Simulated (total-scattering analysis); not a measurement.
# Heating the diamond-type solid solution Ge₀.₉₂Si₀.₀₈: energy and volume

512 atoms of the diamond-type solid solution Ge₀.₉₂Si₀.₀₈ were heated step by step at zero pressure. The method: classical molecular dynamics, Tersoff potential (Tersoff, Phys. Rev. B 39, 5566 (1989)). Each point is an average over 5.2 ps; the energy holds the mean potential energy and 3/2 kT of motion. The run at 3470 K is left out, neither a sound crystal nor a full liquid.

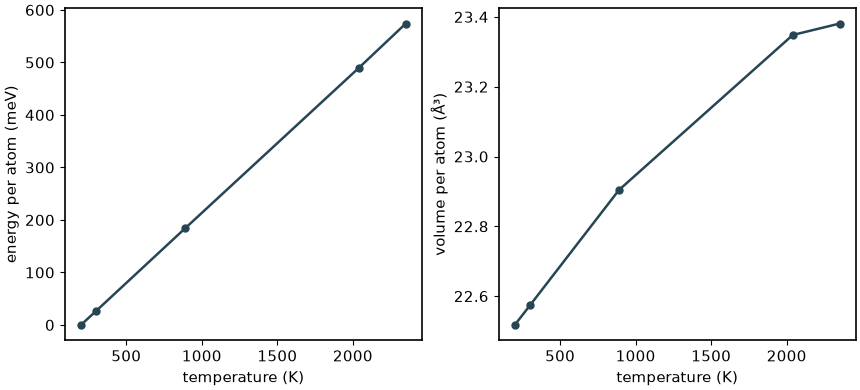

In the crystal the energy rises in a nearly straight line. Up to 890 K its slope is 3.10 k per atom (k is Boltzmann's constant). Classical mechanics gives 3 k for atoms on harmonic springs, half in motion and half in the springs: the rule of Dulong and Petit. Quantum effects, which this run leaves out, would lower it at low temperature. The volume per atom grows with it. A straight line up to 890 K means a linear expansion coefficient of 8.2 × 10⁻⁶ per K (a third of the relative slope of the volume). That is this potential's value, not a measured one. None of the runs shown melted in its few picoseconds. A small perfect crystal without a surface can be heated well beyond its melting point before it melts.

```
T (K)    state  energy from the first point (meV/atom)  volume (Å³/atom)
  200  crystal                                     0.0            22.517
  300  crystal                                    26.5            22.573
  890  crystal                                   184.2            22.904
 2040  crystal                                   489.8            23.348
 2350  crystal                                   574.1            23.381
```

Values given without a source come from calculations.

Measured cost: 41 s on 1 thread of Arm Neoverse V2, shared host (LAMMPS, dynamics of 58500 steps in all, Si5Ge59, 512 atoms).
